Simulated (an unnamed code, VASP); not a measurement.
# BeS in two plane-wave programs

One calculation is typed for both programs; each brings its own data sets and cutoff. How far apart do they land?

Main program and level: unnamed code; plane waves, with VASP 6.6.1 beside it; band structure at HSE06.

## 1. The starting structure

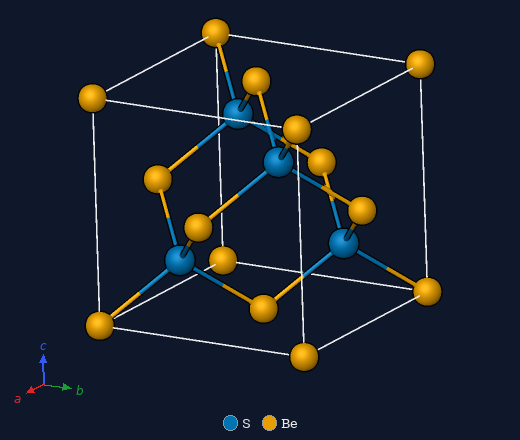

The starting structure, seen slightly off an axis (sulfur blue, beryllium orange). This picture shows the conventional cell, with its axes. Bonds to atoms that aren't drawn are left out. Some periodic images of atoms are drawn too.

Structure file:

```cif
data_structure
_symmetry_space_group_name_H-M 'F-43m'
_symmetry_Int_Tables_number 216
_cell_length_a 4.8703
_cell_length_b 4.8703
_cell_length_c 4.8703
_cell_angle_alpha 90.000
_cell_angle_beta 90.000
_cell_angle_gamma 90.000
_cell_volume 115.52
loop_
_atom_site_label
_atom_site_type_symbol
_atom_site_symmetry_multiplicity
_atom_site_Wyckoff_symbol
_atom_site_fract_x
_atom_site_fract_y
_atom_site_fract_z
_atom_site_occupancy
S1 S 4 d 0.25000 0.25000 0.75000 1
Be1 Be 4 a 0.00000 0.00000 0.00000 1
```

## 2. The unnamed code: band structure, HSE06

The unnamed code runs on its default PAW (the set named soft_2) files.

The same path points are solved in both programs, so levels can be compared one by one.

Contents of input.yaml:

```yaml
crystal:
  lattice:
    - [0.0, 2.4351516489, 2.4351516489]
    - [2.4351516489, 0.0, 2.4351516489]
    - [2.4351516489, 2.4351516489, 0.0]
  atoms:
    - { symbol: S, position: [0.25, 0.25, 0.25] }
    - { symbol: Be, position: [0.0, 0.0, 0.0] }
hamiltonian:
  xc: { exchange: pbe, correlation: pbe, exx: { coeff: 0.25, omega: 0.2 } }
  pseudopotentials: { kind: paw }
kpoints:
  mp_grid: { grid: [5, 5, 5] }
  band_path:
    path:
      - [0.0, 0.0, 0.0]
      - [0.5, 0.0, 0.5]
      - [0.5, 0.22222, 0.72222]
      - [0.40278, 0.34722, 0.75]
      - [0.125, 0.125, 0.25]
      - [0.27778, 0.27778, 0.27778]
      - [0.55556, 0.38889, 0.55556]
      - [0.58333, 0.25, 0.66667]
      - [0.5, 0.30556, 0.69444]
      - [0.48611, 0.48611, 0.52778]
      - [0.625, 0.25, 0.625]
      - [0.5, 0.0, 0.5]
    npoints: 1
scf:
  occupations: { method: gaussian, width: 0.03 }
  n_extra_bands: 7
output:
  forces: true
  stress: true
  eigenvalues: true
  write_density: true
  write_potential: true
  elf: true
  volumetric_format: npy
```

Launch:

```
> dft run input.yaml --threads 4 --pin off --max-ram 9216MiB --backend cpu --events-out ev --progress --plain --runs-dir out
```

Numbers of over 12 decimals in the logs are rounded to 6 here.

The log of the run:

```text
Warning: output.stress: scf.convergence.dr2_threshold = 1e-7 eV (the SCF's general default) is looser than the 2e-10 eV advised for a printed stress (1e-10 eV for each atom of the cell: 2). What an SCF threshold leaves in a stress goes as its square root, and in the free energy as the threshold itself, and one threshold admits the most on a small cell: [figures from the program's tests cut] Set scf.convergence.dr2_threshold to 2e-10 eV or tighter. The threshold is an SCF's pass mark: one that does not reach it within its budget of iterations ends unconverged, or closes short of it on a stop that the run arms, and scf.convergence.dr2_threshold's page says what that costs each kind of run
Warning: output.stress: scf.exx.energy_threshold = 1e-6 eV is looser than the 2e-8 eV advised for a stress under a hybrid functional (1e-8 eV for each atom of the cell: 2). Every SCF of the exchange loop can meet its threshold on dr2 while the loop round them stops early: no threshold on dr2 bounds what that leaves in the stress. Set scf.exx.energy_threshold to 2e-8 eV or tighter. The threshold is the loop's pass mark: a loop that does not reach it within its budget of cycles ends unconverged, and scf.exx.energy_threshold's page has the law
scf.n_extra_bands = 7 over 4 filled bands (N_el = 8.0): the run solves 11 bands
Engine: dft, aarch64-unknown-linux-gnu
Pseudopotentials: kind: paw
Pseudopotential: S, paw, valence charge 6, recommended cutoff 420 eV (normal), S.paw
Pseudopotential: Be, paw, valence charge 2, recommended cutoff 420 eV (normal), Be.paw
Functional definition: unnamed
  parameter a_1 = 0.25
  parameter omega_1 = 0.2/angstrom
  exchange = pbe_x + (-a_1)*pbe_x_sr(omega_1) + a_1*exact_x_sr(omega_1)
  correlation = pbe_c
Crystal: 2 atoms, lattice volume = 28.881 Å³
Basis set: ecut = 420 eV, 537 PW (Γ), exchange–correlation on 48×48×48 points (8 copies of the dense FFT grid, shifted against one another)
Bands: 11, of which v1, the nominal top of the filled ones, is band 4 counted from 1 (3 counted from 0)
Symmetry: 24 space group operations
Space group: F-43m (ITA 216), of the structure as read, at distance tolerance 3.1e-5 Å
k-points: 10 of 125 (time reversal used)
Non-local potential: S, projectors of the file, l = 0: 2, l = 1: 2, l = 2: 2
Non-local potential: Be, projectors of the file, l = 0: 2, l = 1: 2, l = 2: 1
PAW form: soft (Blöchl's): semilocal exchange-correlation on the pseudo side does not see the compensation charge
PAW frozen core: S, regenerated for the run's functional, and the local potential with it (the file was generated under x = pbe(κ = 0.804, μ = 0.219515), c = pbe(β = 0.066725))
PAW frozen core: Be, regenerated for the run's functional, and the local potential with it (the file was generated under x = pbe(κ = 0.804, μ = 0.219515), c = pbe(β = 0.066725))
PAW one-centre angular grid: S, 110 points (default); XC on 64 Gauss nodes
PAW one-centre angular grid: Be, 110 points (default); XC on 64 Gauss nodes
Initial density: superposition of atomic densities (neutral atoms: chi_scale 0, normalization atom), corrected by the library's trained network
Initial wavefunctions: pseudopotential atomic-orbital guess
Functional: x = pbe(κ = 0.804, μ = 0.219515), c = pbe(β = 0.066725), warm-up for x = pbe(κ = 0.804, μ = 0.219515) + 0.25 (exact − pbe) at short range (hse, ω = 0.2 Å⁻¹), c = pbe(β = 0.066725)
SCF iter   1: F=—  HF=-996.950539 eV  |F-HF|=—  |Δ(HF+E_count)|=         —  Δρ=7.79e-4  dr2=1.36e-4  ethr=1.77e-3  ⟨swp⟩=2.0  Hψ=787  notcnv=0
preconditioner: auto → none  [insulator: Δε(μ)=3.413 eV  Ē_g=15.528 eV  σ=0.030 eV  W_gap=1.00  n_scr=0 (ndim 8)  ℏωp=19.5 eV  f_vac=0.000  D(μ)=0.00/eV (n_scr^D=0)]
SCF iter   2: F=-996.950203 eV  HF=-996.950144 eV  |F-HF|=5.93e-5  |Δ(HF+E_count)|=   3.95e-4  Δρ=3.22e-4  dr2=1.72e-5  ethr=1.70e-6  ⟨swp⟩=2.7  Hψ=178  notcnv=0  defer=4
SCF 1 stopped early in 2 iterations: F = -996.950203 eV  dr2 = 1.72e-5
  greatest PAW one-centre occupation: 0.849 electrons in one spin orbital (limit 2), on the S atom at site 0 (counted from 0), in its partial waves of l = 0
Initial density: handed on by an earlier stage of this run
Initial wavefunctions: those handed on with the density
Functional: x = pbe(κ = 0.804, μ = 0.219515) + 0.25 (exact − pbe) at short range (hse, ω = 0.2 Å⁻¹), c = pbe(β = 0.066725)
Exchange kernel: α = 0.2500, screened, ω = 0.2000 Å⁻¹, Wigner–Seitz truncation, v(0) = 1114.1463 eV·Å³, q-mesh 5×5×5, nearest image of the exchange supercell L = 17.22 Å, pair-density grid 15×15×15, without the augmentation charges, whose exchange is taken in its separable form by FFT convolution over the k-point mesh (sized by the pseudopotential files, 20×20×20 at the most), smooth part of the exact exchange by density-matrix convolution
Frozen-core exchange: fock
SCF iter   1: F=—  HF=-997.765776 eV  |F-HF|=—  |Δ(HF+E_count)|=         —  Δρ=3.48e-3  dr2=2.68e-3  ethr=2.16e-6  ⟨swp⟩=7.4  Hψ=544  notcnv=0
preconditioner: auto → none  [insulator: Δε(μ)=4.394 eV  Ē_g=17.472 eV  σ=0.030 eV  W_gap=1.00  n_scr=0 (ndim 8)  ℏωp=19.5 eV  f_vac=0.000  D(μ)=0.00/eV (n_scr^D=0)]
SCF iter   2: F=—  HF=-997.764862 eV  |F-HF|=—  |Δ(HF+E_count)|=   9.14e-4  Δρ=1.60e-3  dr2=5.36e-4  ethr=2.16e-6  ⟨swp⟩=3.0  Hψ=207  notcnv=0
SCF iter   3: F=—  HF=-997.766116 eV  |F-HF|=—  |Δ(HF+E_count)|=   1.25e-3  Δρ=4.63e-4  dr2=5.95e-5  ethr=2.16e-6  ⟨swp⟩=3.2  Hψ=199  notcnv=0  defer=1
iter 4 solved again at ethr=1.35e-8 eV; its pass at ethr=6.89e-7 eV (dr2=1.08e-6 eV) is discarded
SCF iter   4: F=—  HF=-997.766099 eV  |F-HF|=—  |Δ(HF+E_count)|=   1.73e-5  Δρ=6.73e-5  dr2=2.62e-6  ethr=1.35e-8  ⟨swp⟩=3.1  Hψ=410  notcnv=0
SCF iter   5: F=-997.766110 eV  HF=-997.766109 eV  |F-HF|=4.00e-7  |Δ(HF+E_count)|=   1.02e-5  Δρ=5.44e-5  dr2=7.16e-7  ethr=1.35e-8  ⟨swp⟩=3.2  Hψ=196  notcnv=0
SCF 2 stopped early in 5 iterations: F = -997.766110 eV  dr2 = 7.16e-7
  greatest PAW one-centre occupation: 0.856 electrons in one spin orbital (limit 2), on the S atom at site 0 (counted from 0), in its partial waves of l = 0
hybrid outer 1: dexx = +1.547e-3 eV, tail = 2.60e-6 eV
Exchange kernel: α = 0.2500, screened, ω = 0.2000 Å⁻¹, Wigner–Seitz truncation, v(0) = 1114.1463 eV·Å³, q-mesh 5×5×5, nearest image of the exchange supercell L = 17.22 Å, pair-density grid 15×15×15, without the augmentation charges, whose exchange is taken in its separable form by FFT convolution over the k-point mesh (sized by the pseudopotential files, 20×20×20 at the most), smooth part of the exact exchange by density-matrix convolution
Frozen-core exchange: fock
SCF iter   1: F=—  HF=-997.766109 eV  |F-HF|=—  |Δ(HF+E_count)|=         —  Δρ=2.82e-5  dr2=2.35e-7  ethr=1.62e-7  ⟨swp⟩=5.3  Hψ=302  notcnv=0
preconditioner: auto → none  [insulator: Δε(μ)=4.422 eV  Ē_g=17.474 eV  σ=0.030 eV  W_gap=1.00  n_scr=0 (ndim 8)  ℏωp=19.5 eV  f_vac=0.000  D(μ)=0.00/eV (n_scr^D=0)]
SCF iter   2: F=-997.766109 eV  HF=-997.766109 eV  |F-HF|=1.59e-9  |Δ(HF+E_count)|=   7.82e-8  Δρ=8.42e-6  dr2=7.10e-9  ethr=2.44e-9  ⟨swp⟩=2.0  Hψ=150  notcnv=0
SCF 3 converged in 2 iterations: F = -997.766109 eV  dr2 = 7.10e-9
  Residual-converged pass: ⟨swp⟩=3.2  Hψ=193  notcnv=0  max |occ|·‖R‖ = 2.4e-6 eV (tolerance 2.4e-6 eV)  dr2=6.65e-9  dr2_onsite=6.56e-11  max |Δocc| = 0.0e0
hybrid outer 2: dexx = +1.723e-8 eV, tail = 1.46e-8 eV, Δε = 9.99e-4 eV (about 1.09e-4 eV left of the loop's levels)
NSCF: frozen V_eff on 12 k-points
hybrid SCF converged: 2 outer / 7 inner (+2 warm-up), last move |dexx| = 1.72e-8 eV, tail = 1.46e-8 eV
Stability not checked: this state was not tested for a lower state beside it, because the functional holds exact exchange (a hybrid, or Hartree-Fock), whose exchange loop this test does not read (fock_operator; see scf.lower_state_search)
Free energy (F): -997.766109 eV
Frozen-core exchange: fock
Harris-Foulkes:  -997.766109 eV  (|F-HF|=1.59e-9)
Internal energy: -997.766109 eV  (E = F + TS)
E sigma→0 (E₀):  -997.766109 eV
Fermi energy:    6.749734 eV
--- Per-component energies (eV) ---
  E_band       = -8.529105
  E_kinetic    = 127.766272
  E_local      = -116.661068  (includes V_loc(G=0)·N_el)
  E_nonlocal   = 32.458795
  E_hartree    = 36.132539
  E_xc         = -94.436834
  E_vxc        = -87.628771  (∫ρ·V_xc dr)
  E_exx        = -14.364800  (= α·E_x^exact, valence–valence)
  E_paw        = -668.992700  (= ΣΔE_a)
  E_vpaw       = -7.999793  (= ΣTr[D̂ρ^β])
  E_aug_tail   = 0.000001  (compensation charges beyond the density's cutoff)
  E_ewald      = -299.566332
  E_core_change = -0.101981  (= ΣΔE_core)
  E_smearing   = -0.000000  (= −TS)
  E_closure    = -0.000002  (closes the sum)
  Σ components = -997.766109   (vs F -997.766109, Δ=-2.27e-13)
--- Forces (eV/Å), atoms counted from 1 ---
  atom   1  S      0.00000000    -0.00000000     0.00000000
  atom   2  Be     0.00000000    -0.00000000     0.00000000
  max |Σ_I F_I| component: 2.99e-16 eV/Å
--- Stress (GPa, compression-positive) ---
       -0.928773       0.000000      -0.000000
       -0.000000      -0.928773       0.000000
       -0.000000       0.000000      -0.928773
  P = ⅓ Tr σ = -0.9288 GPa (-9.288 kbar)
--- Band table (eV; the first three rows and the last of 10) ---
  k-point 0: bands = [-10.4555, 4.5388, 4.5388, 4.5388, 11.4366, 11.4366, 11.4366, 11.5206, ... 3 higher]
  k-point 1: bands = [-9.9784, 1.9103, 4.0830, 4.0830, 11.2596, 12.1920, 12.1920, 14.2477, ... 3 higher]
  k-point 2: bands = [-8.9471, -1.2150, 3.5161, 3.5161, 11.1470, 12.3976, 12.3976, 16.8209, ... 3 higher]
  k-point 9: bands = [-8.2704, -0.4125, 0.7531, 1.7859, 11.6965, 12.9566, 13.9810, 17.2224, ... 3 higher]
```

It took 11 s on 4 threads of Arm Neoverse V1, shared host; peak memory 0.52 GiB.

## 3. VASP: band structure, HSE06

The same cell, functional, mesh and smearing now go to VASP, with its own data sets and cutoff.

Lines of VASP's logs that name or quote its potential files are left out.

Contents of INCAR:

```
SYSTEM = BeS
PREC = Accurate
ENCUT = 350
EDIFF = 1E-06
NELM = 100
ISMEAR = 0
SIGMA = 0.03
LREAL = .FALSE.
ALGO = Normal
LHFCALC = .TRUE.
AEXX = 0.25
GGA = PE
HFSCREEN = 0.2
LASPH = .TRUE.
NBANDS = 10
PRECFOCK = Fast
LORBIT = 11
LWAVE = .FALSE.
LCHARG = .FALSE.
KPAR = 4
```

Contents of POSCAR:

```
BeS
1.0
    0.0000000000      2.4351516489      2.4351516489
    2.4351516489      0.0000000000      2.4351516489
    2.4351516489      2.4351516489      0.0000000000
S Be
1 1
Direct
    0.2500000000      0.2500000000      0.2500000000
    0.0000000000      0.0000000000      0.0000000000
```

Contents of KPOINTS:

```
Automatic mesh
0
Gamma
5 5 5
0 0 0
```

Contents of KPOINTS_OPT:

```
Line mode
10
Line-mode
Reciprocal
  0.00000000   0.00000000   0.00000000 GAMMA
  0.50000000   0.00000000   0.50000000 X

  0.50000000   0.00000000   0.50000000 X
  0.50000000   0.25000000   0.75000000 W

  0.50000000   0.25000000   0.75000000 W
  0.37500000   0.37500000   0.75000000 K

  0.37500000   0.37500000   0.75000000 K
  0.00000000   0.00000000   0.00000000 GAMMA

  0.00000000   0.00000000   0.00000000 GAMMA
  0.50000000   0.50000000   0.50000000 L

  0.50000000   0.50000000   0.50000000 L
  0.62500000   0.25000000   0.62500000 U

  0.62500000   0.25000000   0.62500000 U
  0.50000000   0.25000000   0.75000000 W

  0.50000000   0.25000000   0.75000000 W
  0.50000000   0.50000000   0.50000000 L

  0.50000000   0.50000000   0.50000000 L
  0.37500000   0.37500000   0.75000000 K

  0.62500000   0.25000000   0.62500000 U
  0.50000000   0.00000000   0.50000000 X
```

The projector-augmented-wave data sets are S and Be (PBE family, release 64).

Launch:

```
> mpirun -np 4 vasp_std
```

The log of the run:

```text
[banner, memory and clock lines left out]
running    4 mpi-ranks, on    1 nodes
 distrk:  each k-point on    1 cores,    4 groups
 distr:  one band on    1 cores,    1 groups

 POSCAR found type information on POSCAR S Be
 POSCAR found :  2 types and       2 ions
 LDA part: xc-table for (Slater+PW92), standard interpolation
 found WAVECAR, reading the header
 POSCAR, INCAR and KPOINTS ok, starting setup
 FFT: planning ... GRIDC
 FFT: planning ... GRID_SOFT
 FFT: planning ... GRID
 reading WAVECAR
 the WAVECAR file was read successfully
 initial charge from wavefunction
 entering main loop
       N       E                     dE             d eps       ncg     rms          rms(c)
DAV:   1    -0.113961642951E+02   -0.11396E+02   -0.52889E-01   228   0.567E+00    0.252E+00
DAV:   2    -0.113989480399E+02   -0.27837E-02   -0.88553E-03   246   0.680E-01    0.183E+00
DAV:   3    -0.113980134408E+02    0.93460E-03   -0.93997E-04   238   0.175E-01    0.109E+00
DAV:   4    -0.113977736364E+02    0.23980E-03   -0.28251E-04   248   0.922E-02    0.635E-01
DAV:   5    -0.113976992534E+02    0.74383E-04   -0.38265E-05   260   0.404E-02    0.359E-01
DAV:   6    -0.113976739887E+02    0.25265E-04   -0.91579E-06   238   0.245E-02    0.198E-01
DAV:   7    -0.113976659500E+02    0.80387E-05   -0.41096E-06   232   0.163E-02    0.107E-01
DAV:   8    -0.113976637749E+02    0.21751E-05   -0.15651E-06   214   0.997E-03    0.572E-02
DAV:   9    -0.113976633094E+02    0.46548E-06   -0.55860E-07   168   0.593E-03
   1 F= -.11397663E+02 E0= -.11397663E+02  d E =-.407065E-14
 Start KPOINTS_OPT (optional k-point list driver)
k-point batch [1-10\100]
       N       E                     dE             ncg
DAV:   1     0.176745480788E+03   -0.11427E+04      200
DAV:   2    -0.109003587183E+03   -0.28575E+03      276
DAV:   3    -0.126903102539E+03   -0.17900E+02      266
DAV:   4    -0.127069677953E+03   -0.16658E+00      266
DAV:   5    -0.127070852935E+03   -0.11750E-02      262
DAV:   6    -0.127070861037E+03   -0.81014E-05      258
DAV:   7    -0.127070861115E+03   -0.77886E-07      254
[...]
k-point batch [91-100\100]
       N       E                     dE             ncg
DAV:   1     0.488124879248E+02   -0.29796E+04      200
DAV:   2    -0.197917881349E+03   -0.24673E+03      280
DAV:   3    -0.211356831995E+03   -0.13439E+02      300
DAV:   4    -0.211484945837E+03   -0.12811E+00      300
DAV:   5    -0.211485468758E+03   -0.52292E-03      302
DAV:   6    -0.211485470107E+03   -0.13492E-05      290
DAV:   7    -0.211485470112E+03   -0.42026E-08      310
```

(Continued in part 2 of 2.)

[Lines on the potential files, build, host, timing and source positions are cut from VASP's logs without a mark.]

[Logs are printed without paths, hosts, clocks, repeated set-up lines and the standing remarks that a program may print on its own settings, such as how far it seeks lower states.]

[Hosts, paths, dates, database ids (printed as entryN), source tags and the programs' standing remarks are cut or masked in the printed files.]
